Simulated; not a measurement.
# AlPO4 (P3_121):H_i (+1), local modes and isotope shifts

Aim: the vibrational modes that H_i brings to AlPO4 (P3_121) at charge +1. Model: a cell of 72 host atoms with 1 H put in, relaxed beforehand.

Main program and level: unnamed code; plane-wave PAW DFT, LDA; finite-displacement force constants among the atoms nearest to a defect, the others at rest.

## 1. Set-up

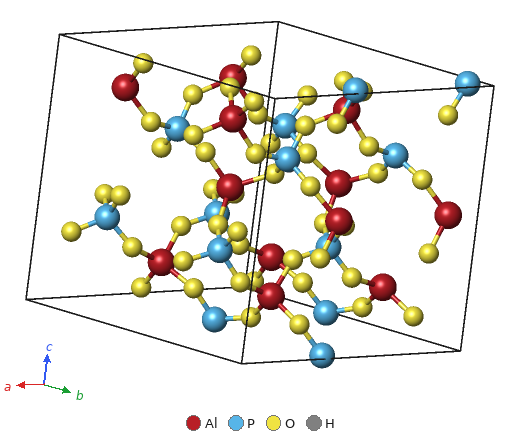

The cell as given, from a free direction (aluminium red, phosphorus blue, oxygen yellow, hydrogen grey). H lies hidden behind other atoms in this view. Some periodic images of atoms are drawn too.

The cell holds 73 atoms: 12 Al, 12 P, 48 O and 1 H. Cell: a = 9.771 Å, b = 9.771 Å, c = 10.848 Å, α = 90.0°, β = 90.0°, γ = 120.0°. It derives from AlPO4 (space group P3_121). Nearest the centre at fractional (0.669, 0.568, 0.330): O67 at 0.97 Å, Al55 at 1.18 Å, H73 at 1.64 Å, O52 at 2.05 Å, O65 at 2.14 Å, P60 at 2.45 Å, O44 at 2.65 Å, O61 at 2.90 Å. The cell carries charge +1.

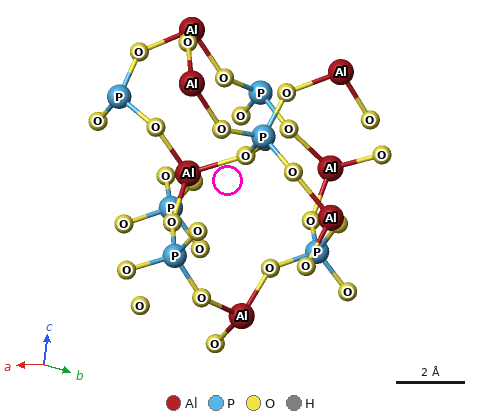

The atoms within 5 Å of the centre. A ring marks the centre wherever it is empty. Bonds to atoms that aren't drawn are left out. H lies hidden behind other atoms in this view.

The cell's shortest repeat is 9.8 Å.

## 2. Vibrational modes, charge +1

Forces under small displacements give the force constants. A mode that lives on the defect needs only the atoms around it, at up to six displacements each.

The 14 atoms nearest to the defect's light atom are displaced in turn, the others stay at rest.

The choice cuts a shell of neighbours at 3.37 Å, so modes on the outermost atoms depend on the cut, which can also split degenerate modes.

phon.qp1.n14/input.yaml reads:

```yaml
crystal:
  lattice:
    - [9.7710133, 6.0e-08, 0.0]
    - [-4.8855067, 8.46194571, 0.0]
    - [0.0, 0.0, 10.84763661]
  atoms:
    - { symbol: Al, position: [0.23625148008, 0.00124503214, 0.32907480473] }
    - { symbol: Al, position: [0.01360068043, 0.2411705042, 0.66415667441] }
[... 3 atom lines left out ...]
    - { symbol: P, position: [0.29819917406, 0.28278274838, 0.49560900209] }
[... 1 atom line left out ...]
    - { symbol: O, position: [0.35266273, 0.44815211952, 0.4333888284] }
[... 1 atom line left out ...]
    - { symbol: O, position: [0.44942025369, 0.30040247868, 0.54962211099] }
    - { symbol: O, position: [0.36751830512, 0.06340572519, 0.20635975654] }
[... 1 atom line left out ...]
    - { symbol: O, position: [0.22796875694, 0.15861687659, 0.39516753726] }
[... 1 atom line left out ...]
    - { symbol: O, position: [0.44114315113, 0.28342898294, 0.05357654144] }
[... 3 atom lines left out ...]
    - { symbol: Al, position: [0.24304915506, 0.50045973012, 0.32789605178] }
    - { symbol: Al, position: [-0.00500319601, 0.72184676204, 0.66158385795] }
[... 2 atom lines left out ...]
    - { symbol: P, position: [-0.00269529223, 0.73964903952, 0.17035594414] }
[... 1 atom line left out ...]
    - { symbol: O, position: [0.12980408634, 0.71079486617, 0.1284315807] }
[... 2 atom lines left out ...]
    - { symbol: O, position: [0.43008296516, 0.7970553336, 0.54813656891] }
    - { symbol: O, position: [0.36549944777, 0.57647206517, 0.20174781335] }
[... 4 atom lines left out ...]
    - { symbol: O, position: [0.05332435126, 0.86294546694, 0.27295153567] }
[... 2 atom lines left out ...]
    - { symbol: Al, position: [0.72796439094, -0.00589519224, 0.32849613754] }
[... 3 atom lines left out ...]
    - { symbol: P, position: [0.49895137152, 0.22178439936, 0.15848672494] }
    - { symbol: P, position: [0.77403828602, 0.26507868785, 0.50237267047] }
    - { symbol: O, position: [0.63550858887, 0.20118226893, 0.11433503623] }
    - { symbol: O, position: [0.79036284669, 0.41907555031, 0.45268926089] }
[... 2 atom lines left out ...]
    - { symbol: O, position: [0.86881876047, 0.06824276555, 0.21319184413] }
[... 1 atom line left out ...]
    - { symbol: O, position: [0.71165160024, 0.14291025158, 0.39893907388] }
[... 2 atom lines left out ...]
    - { symbol: O, position: [0.55252233946, 0.34020626406, 0.2659933264] }
    - { symbol: O, position: [0.79955999495, 0.45163932134, 0.94778080212] }
[... 1 atom line left out ...]
    - { symbol: Al, position: [0.72342380987, 0.4835097625, 0.3324324736] }
[... 1 atom line left out ...]
    - { symbol: Al, position: [0.77177768082, 0.77509613705, -0.00523865609] }
[... 1 atom line left out ...]
    - { symbol: P, position: [0.49709085209, 0.73755281405, 0.15767462002] }
    - { symbol: P, position: [0.75029076645, 0.7506799186, 0.50441553704] }
    - { symbol: O, position: [0.63262683097, 0.71682422907, 0.11147370738] }
    - { symbol: O, position: [0.78182120435, 0.89913563994, 0.43926894947] }
[... 1 atom line left out ...]
    - { symbol: O, position: [0.90233079091, 0.75303182716, 0.53289231087] }
    - { symbol: O, position: [0.8621008348, 0.58596146757, 0.22254082893] }
[... 1 atom line left out ...]
    - { symbol: O, position: [0.65169366751, 0.60364521103, 0.40913769713] }
[... 1 atom line left out ...]
    - { symbol: O, position: [0.94174499667, 0.79561672082, 0.06048805928] }
    - { symbol: O, position: [0.55069906485, 0.85031177204, 0.26805461766] }
[... 1 atom line left out ...]
    - { symbol: O, position: [0.64325180962, 0.70688686859, 0.61476318549] }
    - { symbol: H, position: [0.52438875804, 0.54074687279, 0.42145756399] }
  host:
    repeats: [2, 2, 1]
    atoms:
      - { symbol: Al, position: [0.46145726, 0.0, 0.33333333] }
      - { symbol: Al, position: [0.0, 0.46145726, 0.66666667] }
      # ... 16 more atoms of the perfect host
total_charge: 1
basis:
  ecutwfc: 420
  xc_grid: 2
hamiltonian:
  xc: lda
kpoints:
  mp_grid: { grid: [1, 1, 1] }
scf:
  occupations: { method: fermi_dirac, width: 0.01 }
  max_iter: 60
output: {}
checkpoint:
  read: "../qp1.relax_smeared.run"
  write: "../phon.qp1.n14.run"
  compress: false
  write_wavefunctions: false
  write_every: 100000
phonons:
  supercell: [1, 1, 1]
  displaced_sites: [5, 7, 9, 18, 27, 28, 51, 54, 59, 61, 66, 69, 71, 72]
```

Launch:

```
dft run input.yaml --threads 4 --pin off --max-ram 7536MiB --backend cpu --events-out ev --progress --plain --runs-dir out
```

Numbers of over 12 decimals in the logs are rounded to 6 here.

The log of the run:

```text
[... repeated set-up lines and file paths are left out, and long positions are rounded to six places ...]
Engine: dft, aarch64-unknown-linux-gnu
Pseudopotentials: kind: paw
Pseudopotential: Al, paw, valence charge 3, recommended cutoff 420 eV (normal), Al.paw
Pseudopotential: P, paw, valence charge 5, recommended cutoff 420 eV (normal), P.paw
Pseudopotential: O, paw, valence charge 6, recommended cutoff 420 eV (normal), O.paw
Pseudopotential: H, paw, valence charge 1, recommended cutoff 420 eV (normal), H.paw
Functional definition: SPW92
  exchange = slater_x
  correlation = pw_c
Crystal: 73 atoms, lattice volume = 896.902 Å³
Basis set: ecut = 420 eV, 17605 PW (Γ), exchange–correlation on 144×144×150 points (8 copies of the dense FFT grid, shifted against one another)
Bands: 265, of which v1, the nominal top of the filled ones, is band 192 counted from 1 (191 counted from 0)
Symmetry: 1 space group operations
k-points: 1
Non-local potential: Al, projectors of the file, l = 0: 2, l = 1: 2, l = 2: 1
Non-local potential: P, projectors of the file, l = 0: 2, l = 1: 2, l = 2: 2
Non-local potential: O, projectors of the file, l = 0: 2, l = 1: 2, l = 2: 1
Non-local potential: H, projectors of the file, l = 0: 2, l = 1: 1
PAW form: soft (Blöchl's): semilocal exchange-correlation on the pseudo side does not see the compensation charge
PAW frozen core: Al, regenerated for the run's functional, and the local potential with it (the file was generated under x = pbe(κ = 0.804, μ = 0.219515), c = pbe(β = 0.066725))
PAW frozen core: P, regenerated for the run's functional, and the local potential with it (the file was generated under x = pbe(κ = 0.804, μ = 0.219515), c = pbe(β = 0.066725))
PAW frozen core: O, regenerated for the run's functional, and the local potential with it (the file was generated under x = pbe(κ = 0.804, μ = 0.219515), c = pbe(β = 0.066725))
PAW one-centre angular grid: Al, 110 points (default); XC on 64 Gauss nodes
PAW one-centre angular grid: P, 110 points (default); XC on 64 Gauss nodes
PAW one-centre angular grid: O, 110 points (default); XC on 64 Gauss nodes
PAW one-centre angular grid: H, 110 points (default); XC on 64 Gauss nodes
Initial density: read from a saved state, or passed on in memory by an earlier SCF of this step, an earlier step, the calling program or the single point that the run made first
Initial wavefunctions: those read from a saved state, or passed on in memory by an earlier step or the calling program
Functional: x = slater, c = lda
iter 1 solved again at ethr=1.51e-11 eV; its pass at ethr=3.10e-3 eV (dr2=5.81e-8 eV) is discarded
SCF iter   1: F=—  HF=-41611.785556 eV  |F-HF|=—  |Δ(HF+E_count)|=         —  Δρ=1.92e-6  dr2=5.81e-8  ethr=1.51e-11  ⟨swp⟩=2.0  Hψ=737  notcnv=0
preconditioner: auto → Resta (q_TF=auto, 2.369 Å⁻¹)  ε∞=3.1  [insulator: Δε(μ)=5.609 eV  Ē_g=16.766 eV  σ=0.010 eV  W_gap=1.00  n_scr=212 (ndim 8)  ℏωp=24.3 eV  f_vac=0.094  D(μ)=0.00/eV (n_scr^D=0)  ε∞_Penn≈3.1]
SCF iter   2: F=—  HF=-41611.785556 eV  |F-HF|=—  |Δ(HF+E_count)|=   3.55e-9  Δρ=1.20e-6  dr2=2.67e-8  ethr=1.51e-11  ⟨swp⟩=1.0  Hψ=265  notcnv=0
SCF iter   3: F=—  HF=-41611.785556 eV  |F-HF|=—  |Δ(HF+E_count)|=   1.85e-9  Δρ=7.55e-7  dr2=3.82e-9  ethr=6.96e-12  ⟨swp⟩=2.0  Hψ=407  notcnv=0
SCF iter   4: F=—  HF=-41611.785556 eV  |F-HF|=—  |Δ(HF+E_count)|=  9.75e-10  Δρ=1.31e-7  dr2=8.84e-11  ethr=1.00e-12  ⟨swp⟩=2.0  Hψ=457  notcnv=0
SCF iter   5: F=-41611.785556 eV  HF=-41611.785556 eV  |F-HF|=1.46e-11  |Δ(HF+E_count)|=  2.91e-11  Δρ=5.87e-8  dr2=2.21e-11  ethr=1.00e-12  ⟨swp⟩=6.0  Hψ=1029  notcnv=0
SCF 1 converged in 5 iterations: F = -41611.785556 eV  dr2 = 2.21e-11
[...]
SCF 2 converged in 9 iterations: F = -41611.785476 eV  dr2 = 1.97e-12
[...]
SCF 3 converged in 4 iterations: F = -41611.785474 eV  dr2 = 1.11e-12
[...]
eigensolver tolerance schedule calibrated: the retry pair's looser diagonalisation under-reported the residual by θ = 0.62 (0.10/decade); [...]
[...]
eigensolver tolerance schedule calibrated: the retry pair's looser diagonalisation under-reported the residual by θ = 0.61 (0.10/decade); [...]
[...]
SCF 81 converged in 5 iterations: F = -41611.785508 eV  dr2 = 6.51e-13
[...]
SCF 82 converged in 9 iterations: F = -41611.785438 eV  dr2 = 3.04e-12
[...]
SCF 83 converged in 4 iterations: F = -41611.785424 eV  dr2 = 4.91e-12
[...]
eigensolver tolerance schedule calibrated: the retry pair's looser diagonalisation under-reported the residual by θ = 0.61 (0.11/decade); [...]
[...]
SCF 84 converged in 9 iterations: F = -41611.785486 eV  dr2 = 2.06e-12
[...]
SCF 85 converged in 4 iterations: F = -41611.785478 eV  dr2 = 4.38e-12
SCF converged after 5 iterations
Free energy (F): -41611.785556 eV
Harris-Foulkes:  -41611.785556 eV  (|F-HF|=1.46e-11)
Internal energy: -41611.785556 eV  (E = F + TS)
E sigma→0 (E₀):  -41611.785556 eV
Fermi energy:    5.152873 eV
--- Per-component energies (eV) ---
  E_band       = -1797.672208
  E_kinetic    = 9776.845121
  E_local      = -24251.560938  (includes V_loc(G=0)·N_el)
  E_nonlocal   = 2918.866627
  E_hartree    = 8666.081577
  E_xc         = -4718.382799
  E_vxc        = -5599.631486  (∫ρ·V_xc dr)
  E_paw        = -18915.329157  (= ΣΔE_a)
  E_vpaw       = -1974.478109  (= ΣTr[D̂ρ^β])
  E_aug_tail   = 0.123179  (compensation charges beyond the density's cutoff)
  E_ewald      = -15095.158214
  E_core_change = 6.729048  (= ΣΔE_core)
  E_smearing   = -0.000000  (= −TS)
  E_closure    = -0.000000  (closes the sum)
  E_deformation_potential = 11.928513  (in the stress; not in F)
  Σ components = -41611.785556   (vs F -41611.785556, Δ=0.00e0)
--- Forces (eV/Å), atoms counted from 1 ---
  atom   1  Al    -0.00053008     0.00053496     0.00103839
  atom   2  Al     0.00504380    -0.00088867    -0.00054366
  [... 5 atoms left out ...]
  atom   8  O      0.00342243     0.00113703     0.00148013
  [... 35 atoms left out ...]
  atom  44  O     -0.00232779     0.00301803    -0.00220400
  [... 7 atoms left out ...]
  atom  52  O     -0.00094145    -0.00026366     0.00073918
  [... 2 atoms left out ...]
  atom  55  Al     0.00790207    -0.00426101    -0.00350274
  [... 4 atoms left out ...]
  atom  60  P      0.00154476     0.00495165     0.00192073
  atom  61  O     -0.00095402    -0.00166720     0.00209431
  [... 2 atoms left out ...]
  atom  64  O     -0.00251365     0.00057663    -0.00221401
  atom  65  O     -0.00069551    -0.00098902     0.00118057
  [... 1 atom left out ...]
  atom  67  O     -0.00487898    -0.00383686     0.00580832
  [... 5 atoms left out ...]
  atom  73  H     -0.00253950    -0.00118773    -0.00277423
  max |Σ_I F_I| component: 4.88e-7 eV/Å
--- Band table (eV) ---
  k-point 0: bands = ["-18.6723", "-18.0427", "-17.7588", "-17.6486", [... 257 left out ...] "13.7564", "13.7872", "13.8256", "13.8400"]
--- Phonons: 84 displaced members + reference (amplitude 0.0025 Å, Σ member SCF iterations 553) ---
  symmetry images taken by strict's conditions (phonons.symmetry_images: auto; settled by no image being taken that strict refuses)
  force constants formed among 14 of 73 sites (P 5, O 7, O 9, Al 18, O 27, O 28, O 51, Al 54, P 59, O 61, O 66, O 69, O 71, H 72); the other 59 at rest. The modes move the named sites alone.
  the frequencies, the zero-point energy and the sums are of the block with the acoustic sum rule laid on its rows. Row sums over every site: 2.7e-4 eV/Å² at the most
  transpose residual: 4.8e-4 eV/Å²
  largest component of a force at the reference: 7.9e-3 eV/Å on a named site, 5.4e-3 eV/Å on a site at rest
  frequencies among the named sites at Γ of the cell (cm⁻¹): 168.67 185.36 198.40 233.66 271.32 300.86 303.99 308.72 317.62 318.44 331.40 350.17 370.00 382.93 393.45 405.60 438.47 455.89 462.26 472.11 535.00 565.93 573.55 578.85 581.69 602.79 621.57 701.22 [...]
  unstable modes among the named sites: 0
  frequencies as built, with no sum rule (cm⁻¹): 168.67 185.37 198.40 233.67 271.32 300.86 303.99 308.72 317.62 318.44 331.40 350.17 370.00 382.93 393.45 405.60 438.47 455.89 462.26 472.12 535.00 565.93 573.55 578.85 581.69 602.79 621.57 701.22 743.44 797.39 [...]
  zero-point energy: 1.654940 eV/cell   skipped modes (ω ≤ 0): 0
  not written: the harmonic force-constant file, the file of eigenvectors (these modes' are written with the force constants), the density of states and the dispersion, which are of every site
```

Wall time 12 min (4 threads of Arm Neoverse N1, shared host); peak memory 1.1 GiB.

In the SCF lines HF is the Harris–Foulkes energy and dr2 the Hartree energy of the density residual, in eV; the loop may stop once dr2 is under the threshold and the program's other checks hold. Hψ counts applications of the Hamiltonian.

Frequencies (cm⁻¹): 169, 185, 198, 234, 271, 301, 304, 309, 318, 318, 331, 350, 370, 383, 393, 406, 438, 456, 462, 472, 535, 566, 574, 579, 582, 603, 622, 701, 743, 797, 839, 924, 968, 991, 1020, 1040, 1088, 1144, 1160, 1223, 1349, 1980.

The highest modes, neighbours within 0.3 cm⁻¹ together, with the atoms that hold the largest share of the mass-weighted motion:

```csv
mode (cm⁻¹),modes,mostly on,share
1980,1,H73,0.89
1349,1,H73,0.91
1223,1,2 O atoms,0.62
1160,1,3 O atoms,0.74
1144,1,O10,0.61
1088,1,H73,0.75
1040,1,2 O atoms,0.92
1020,1,O52,0.88
991,1,O28,0.96
968,1,2 O atoms,0.92
924,1,O8,0.50
839,1,O67,0.51
```

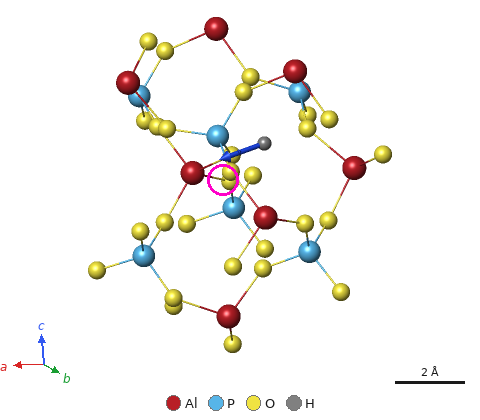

Displacements in the mode at 1980 cm⁻¹; arrows are exaggerated. A ring marks the centre wherever it is empty. Bonds to atoms that aren't drawn are left out.

The same force constants with one atom's mass changed (harmonic; one of equivalent atoms and modes; a selection: the three modes with most weight on each atom were tried, and rows pass where the shift fits the atom's share). 0.113 u is the muon, whose zero-point motion makes the harmonic value poor.

```csv
atom,mass (u),new mass (u),mode (cm⁻¹),with the new mass (cm⁻¹),old over new
H73,1.008,0.113,1980,5639,0.351
H73,1.008,2.014,1980,1479,1.339
H73,1.008,2.014,1348,1004,1.343
H73,1.008,3.016,1980,1283,1.543
O8,15.999,17.999,924,897,1.030
O67,15.999,17.999,839,817,1.028
O67,15.999,17.999,743,730,1.018
O8,15.999,17.999,438,426,1.028
O67,15.999,17.999,198,195,1.017
```

## 3. Fewer atoms displaced

How many atoms must move for the mode to settle, and what does each cost?

The input phon.qp1.n1/input.yaml has the atoms of phon.qp1.n14/input.yaml; these sections differ:

```yaml
checkpoint:
  read: "../qp1.relax_smeared.run"
  write: "../phon.qp1.n1.run"
  compress: false
  write_wavefunctions: false
  write_every: 100000
phonons:
  supercell: [1, 1, 1]
  displaced_sites: [72]
```

The log of the run:

```text
[...]
Crystal: 73 atoms, lattice volume = 896.902 Å³
Basis set: ecut = 420 eV, 17605 PW (Γ), exchange–correlation on 144×144×150 points (8 copies of the dense FFT grid, shifted against one another)
Bands: 265, of which v1, the nominal top of the filled ones, is band 192 counted from 1 (191 counted from 0)
Symmetry: 1 space group operations
k-points: 1
[...]
--- Band table (eV) ---
[...]
force constants formed among 1 of 73 sites (H 72); the other 72 at rest. The modes move the named sites alone.
[...]
transpose residual: 1.9e-4 eV/Å²
[...]
frequencies among the named sites at Γ of the cell (cm⁻¹): 1047.34 1308.79 1880.58
  unstable modes among the named sites: 0
  frequencies as built, with no sum rule (cm⁻¹): 1047.33 1308.78 1880.59
  zero-point energy: 0.262643 eV/cell   skipped modes (ω ≤ 0): 0
[...]
[key lines of the parts left out:]
SCF converged after 5 iterations
Free energy (F): -41611.785556 eV
Fermi energy:    5.152873 eV
```

Run time: 60 s. Hardware: 4 threads; peak memory 1 GiB.

The three highest modes against the number of displaced atoms:

```csv
atoms,modes (cm⁻¹),time
1,"1881, 1309, 1047",60 s
2,"1952, 1338, 1058",1.8 min
4,"1966, 1345, 1083",3.5 min
8,"1977, 1347, 1186",6.8 min
14,"1980, 1349, 1223",12 min
```

## 4. Summary of results

| Property | Result |
| --- | --- |
| atoms displaced | 14 |
| highest modes | 1980, 1349, 1223, 1160 cm⁻¹ |
| highest mode lies on | H73, share 0.89 |

In words: The highest mode among the displaced atoms lies at 1980 cm⁻¹, with a share of 0.89 on H73. More than 3 % above the host's highest zone-centre mode (1238 cm⁻¹, from a linear-response run of the host's unit cell, which may be at another functional or a lower cutoff, so it is good to some per cent) lie 1980 cm⁻¹ (H73), 1349 cm⁻¹ (H73). A mode above the host's spectrum can't spread into the crystal, and holding atoms can only lower the highest mode, so that one is local unless the host has higher modes off the zone centre. In the relaxed cell the nearest neighbours of H73 are O67 at 1.09 Å, O8 at 1.46 Å and P60 at 2.32 Å. Deuterium moves the 1980 cm⁻¹ mode to 1479 cm⁻¹, a ratio of 1.339 against √2 = 1.414 for a hydrogen on a fixed wall. These values are harmonic: anharmonicity lowers a free stretch of hydrogen by some per cent, and for hydrogen in a short hydrogen bond or a bridge it is much larger. The highest mode is within 1 % of its last value from 4 atoms on, at 3.5 min against 12 min. Limits: harmonic modes at zero temperature, the far atoms held, one cell of 73 atoms sampled at the zone centre, and LDA's own bond lengths, which move frequencies by a few per cent.

[Logs are printed without paths, hosts, clocks, repeated set-up lines and the standing remarks that a program may print on its own settings, such as how far it seeks lower states.]

[Hosts, paths, dates, database ids (printed as entryN), source tags and the programs' standing remarks are cut or masked in the printed files.]

[For some hosts the program warned that the k-mesh of the response run may be too coarse for force constants and the static dielectric constant; such warnings are not shown here.]
